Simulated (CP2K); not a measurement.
# C3H3N (acrylonitrile): PBE/TZV2P-MOLOPT-PBE-GTH (core potential)

What is the energy change on altering one bond length of C3H3N (acrylonitrile) at PBE/TZV2P-MOLOPT-PBE-GTH (core potential)? 

The calculation is run with CP2K 2026.2.

2 further runs of the same task are left out: 2 that didn't finish.

**The experiment to reproduce.**

From NIST CCCBDB, for the gas: dipole moment 3.87 D.

The results are compared with them further down.

## (1) The system as given

C3H3N: 7 atoms, total charge 0, spin state singlet. As SMILES, `C=CC#N`. Geometry: relaxed at PBE0-D4/def2-TZVP.

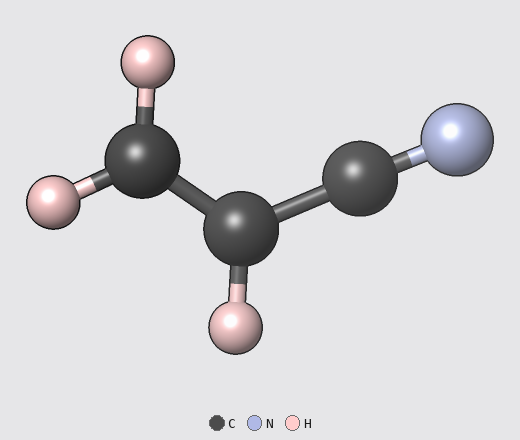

The structure, seen from a chosen angle (carbon dark grey, nitrogen light blue, hydrogen pink).

## (2) The energy at PBE/TZV2P-MOLOPT-PBE-GTH (core potential)

The input, molecule.inp:

```
&FORCE_EVAL
 METHOD Quickstep
 &DFT
  BASIS_SET_FILE_NAME BASIS_MOLOPT_UZH
  POTENTIAL_FILE_NAME POTENTIAL_UZH
  &QS
   METHOD GPW
   EPS_DEFAULT 1.0E-10
  &END
  &MGRID
   CUTOFF 400
   REL_CUTOFF 50
   NGRIDS 4
  &END
  &POISSON
   PERIODIC NONE
   POISSON_SOLVER MULTIPOLE
  &END
  ! self-consistent field
  &SCF
   SCF_GUESS ATOMIC
   EPS_SCF 1.0E-06
   MAX_SCF 50
   &OT
    MINIMIZER DIIS
    PRECONDITIONER FULL_ALL
   &END
   &OUTER_SCF
    EPS_SCF 1.0E-06
    MAX_SCF 5
   &END
  &END
  ! exchange and correlation
  &XC
   &XC_FUNCTIONAL PBE
   &END
  &END
  ! extra output
  &PRINT
   &MOMENTS
    PERIODIC F
    REFERENCE COM
    MAX_MOMENT 1
   &END
   &MO_CUBES
    NLUMO 5
    NHOMO -1
    WRITE_CUBE F
   &END
   &HIRSHFELD OFF
   &END
  &END
 &END
 ! atoms, cell and kinds
 &SUBSYS
  ! box in angstrom
  &CELL
   ABC 9.4 11.4 8.9
   PERIODIC NONE
  &END
  &COORD
   C     -0.540840     0.829550    -0.350560
   C      0.371580     0.105220     0.289410
   C      0.413320    -1.315880     0.218830
   N      0.465120    -2.465750     0.175380
   H     -1.304630     0.366690    -0.963300
   H     -0.540500     1.909410    -0.272510
   H      1.135950     0.570750     0.902750
  &END
  &TOPOLOGY
   &CENTER_COORDINATES
   &END
  &END
  &KIND C
   BASIS_SET TZV2P-MOLOPT-PBE-GTH-q4
   POTENTIAL GTH-PBE-q4
  &END
  &KIND N
   BASIS_SET TZV2P-MOLOPT-PBE-GTH-q5
   POTENTIAL GTH-PBE-q5
  &END
  &KIND H
   BASIS_SET TZV2P-MOLOPT-PBE-GTH-q1
   POTENTIAL GTH-PBE-q1
  &END
 &END
&END

&GLOBAL
 PROJECT molecule
 RUN_TYPE ENERGY
 PRINT_LEVEL MEDIUM
&END
```

Command:

```console
$ OMP_NUM_THREADS=1 cp2k.psmp molecule.inp > molecule.out
```

What it wrote:

```text
CP2K| version string:                                       CP2K version 2026.2
[...]
 GLOBAL| Method name                                                        CP2K
[...]
 GLOBAL| Run type                                                         ENERGY
[...]
 DFT| Spin restricted Kohn-Sham (RKS) calculation                            RKS
 DFT| Multiplicity                                                             1
[...]
 DFT| Charge                                                                   0
[...]
 FUNCTIONAL| PBE:
 QS| Method:                                                                 GPW
[...]
 QS| Density cutoff [a.u.]:                                                200.0
[...]
 QS| Relative density cutoff [a.u.]:                                        25.0
[...]
                             - Atoms:                                          7
[...]
                             - Spherical basis functions:                    158
[...]
 Number of electrons:                                                         20
[...]
     1 OT DIIS     0.15E+00    0.9     0.15938270       -26.8592897570 -2.69E+01
[...]
    25 OT DIIS     0.15E+00    1.0     0.00000095       -28.7386758957 -4.65E-11
  *** SCF run converged in    25 steps ***
[...]
  Overlap energy of the core charge distribution:               0.00000992286661
  Self energy of the core charge distribution:                -69.06157102272171
  Core Hamiltonian energy:                                     21.11604754656758
  Hartree energy:                                              27.90987842514797
  Exchange-correlation energy:                                 -8.70304076752823
  Total energy:                                               -28.73867589566778
[...]
                     Mulliken Population Analysis
 #  Atom  Element  Kind  Atomic population                           Net charge
       1     C        1          3.920778                              0.079222
       2     C        1          3.817924                              0.182076
       3     C        1          3.590706                              0.409294
       4     N        2          5.606827                             -0.606827
       5     H        3          1.006694                             -0.006694
       6     H        3          1.020254                             -0.020254
       7     H        3          1.036816                             -0.036816
 # Total charge                             20.000000                 -0.000000
[...]
  Dipole moment [Debye]
    X= -0.4461590E+00 Y=  0.3886721E+01 Z= -0.5758787E-01  Total=      3.9126686
[...]
 WARNING : did not converge in ot_eigensolver
 number of iterations          299  exceeded maximum
 current gradient / target gradient   1.0663197503148414E-004  /    1.0000000000000001E-005
[...]
 HOMO - LUMO gap [eV] :    4.687296
 ENERGY| Total FORCE_EVAL ( QS ) energy [hartree]            -28.738675895667782
[...]
```

Run time: 27 s. Hardware: 1 thread of Arm Neoverse V2, shared host; peak memory 0.77 GiB.

## (3) The distorted shape

The input, mol.inp:

```
&GLOBAL
  PROJECT mol
  RUN_TYPE ENERGY
  PRINT_LEVEL MEDIUM
&END GLOBAL

&FORCE_EVAL
  METHOD QUICKSTEP
  &DFT
    BASIS_SET_FILE_NAME BASIS_MOLOPT_UZH
    POTENTIAL_FILE_NAME POTENTIAL_UZH
    &QS
      METHOD GPW
      EPS_DEFAULT 1.0E-10
    &END QS
    &MGRID
      CUTOFF 400
      REL_CUTOFF 50
      NGRIDS 4
    &END MGRID
    &POISSON
      PERIODIC NONE
      POISSON_SOLVER MULTIPOLE
    &END POISSON
    &SCF
      SCF_GUESS ATOMIC
      EPS_SCF 1.0E-06
      MAX_SCF 40
      &OT
        MINIMIZER CG
        PRECONDITIONER FULL_SINGLE_INVERSE
      &END OT
      &OUTER_SCF
        EPS_SCF 1.0E-06
        MAX_SCF 10
      &END OUTER_SCF
    &END SCF
    &XC
      &XC_FUNCTIONAL PBE
      &END XC_FUNCTIONAL
    &END XC
    &PRINT
      &MOMENTS
        PERIODIC F
        REFERENCE COM
        MAX_MOMENT 1
      &END MOMENTS
      &MO_CUBES
        NLUMO 3
        NHOMO -1
        WRITE_CUBE F
      &END MO_CUBES
      &HIRSHFELD OFF
      &END HIRSHFELD
    &END PRINT
  &END DFT
  &SUBSYS
    &CELL
      ABC 9.7 11.6 9.1
      PERIODIC NONE
    &END CELL
    &COORD
      C      4.256650     7.016360     4.133728
      C      5.442770     6.074750     4.965672
      C      5.484510     4.653650     4.895091
      N      5.536310     3.503780     4.851641
      H      3.492860     6.553500     3.520988
      H      4.256990     8.096220     4.211778
      H      6.207140     6.540280     5.579012
    &END COORD
    &KIND C
      BASIS_SET TZV2P-MOLOPT-PBE-GTH-q4
      POTENTIAL GTH-PBE-q4
    &END KIND
    &KIND N
      BASIS_SET TZV2P-MOLOPT-PBE-GTH-q5
      POTENTIAL GTH-PBE-q5
    &END KIND
    &KIND H
      BASIS_SET TZV2P-MOLOPT-PBE-GTH-q1
      POTENTIAL GTH-PBE-q1
    &END KIND
  &END SUBSYS
&END FORCE_EVAL
```

Command:

```console
$ OMP_NUM_THREADS=1 cp2k.psmp -i mol.inp -o mol.out
```

What it wrote:

```text
CP2K| version string:                                       CP2K version 2026.2
[...]
 GLOBAL| Method name                                                        CP2K
[...]
 GLOBAL| Run type                                                         ENERGY
[...]
 DFT| Spin restricted Kohn-Sham (RKS) calculation                            RKS
 DFT| Multiplicity                                                             1
[...]
 DFT| Charge                                                                   0
[...]
 FUNCTIONAL| PBE:
 QS| Method:                                                                 GPW
[...]
 QS| Density cutoff [a.u.]:                                                200.0
[...]
 QS| Relative density cutoff [a.u.]:                                        25.0
[...]
                             - Atoms:                                          7
[...]
                             - Spherical basis functions:                    158
[...]
 Number of electrons:                                                         20
[...]
     1 OT CG       0.80E-01    1.1     0.12766594       -26.8312539756 -2.68E+01
[...]
    23 OT CG       0.12E+00    1.2     0.00000055       -28.6592280122 -1.04E-10
  *** SCF run converged in    23 steps ***
[...]
  Overlap energy of the core charge distribution:               0.00000893351047
  Self energy of the core charge distribution:                -69.06157102272171
  Core Hamiltonian energy:                                     20.57524320418850
  Hartree energy:                                              28.35233638460317
  Exchange-correlation energy:                                 -8.52524551174808
  Total energy:                                               -28.65922801216765
[...]
                     Mulliken Population Analysis
 #  Atom  Element  Kind  Atomic population                           Net charge
       1     C        1          3.989734                              0.010266
       2     C        1          3.912138                              0.087862
       3     C        1          3.623140                              0.376860
       4     N        2          5.583967                             -0.583967
       5     H        3          0.955119                              0.044881
       6     H        3          0.959231                              0.040769
       7     H        3          0.976670                              0.023330
 # Total charge                             20.000000                 -0.000000
[...]
  Dipole moment [Debye]
    X= -0.6291979E+00 Y=  0.3895933E+01 Z= -0.1963267E+00  Total=      3.9512943
[...]
 HOMO - LUMO gap [eV] :    2.490494
 ENERGY| Total FORCE_EVAL ( QS ) energy [hartree]            -28.659228012167649
[...]
```

It took 42 s on 1 thread of Arm Neoverse V2, shared host; peak memory 0.84 GiB.

## (4) What came out

Level: PBE/TZV2P-MOLOPT-PBE-GTH (core potential).

```
                                                         quantity         value
                                        first shape: total energy  -28.73868 Eh
                                       first shape: dipole moment        3.91 D
                                         first shape: HOMO energy      -7.31 eV
                                         first shape: LUMO energy      -2.63 eV
                                       first shape: HOMO–LUMO gap       4.69 eV
                                    distorted shape: total energy  -28.65923 Eh
                                   distorted shape: dipole moment        3.95 D
                                     distorted shape: HOMO energy      -6.48 eV
                                     distorted shape: LUMO energy      -3.99 eV
                                   distorted shape: HOMO–LUMO gap       2.49 eV
energy change with the C1–C2 bond stretched from 1.329 to 1.728 Å      2.162 eV
```

**Reading.** With the C1–C2 bond stretched from 1.329 to 1.728 Å the energy rises by 2.16 eV (50 kcal/mol). The first shape isn't relaxed at this level, so the change isn't measured from a minimum. The measured dipole moment is 3.87 D (NIST CCCBDB); the computed value is 0.04 D (1.1 %) too high.
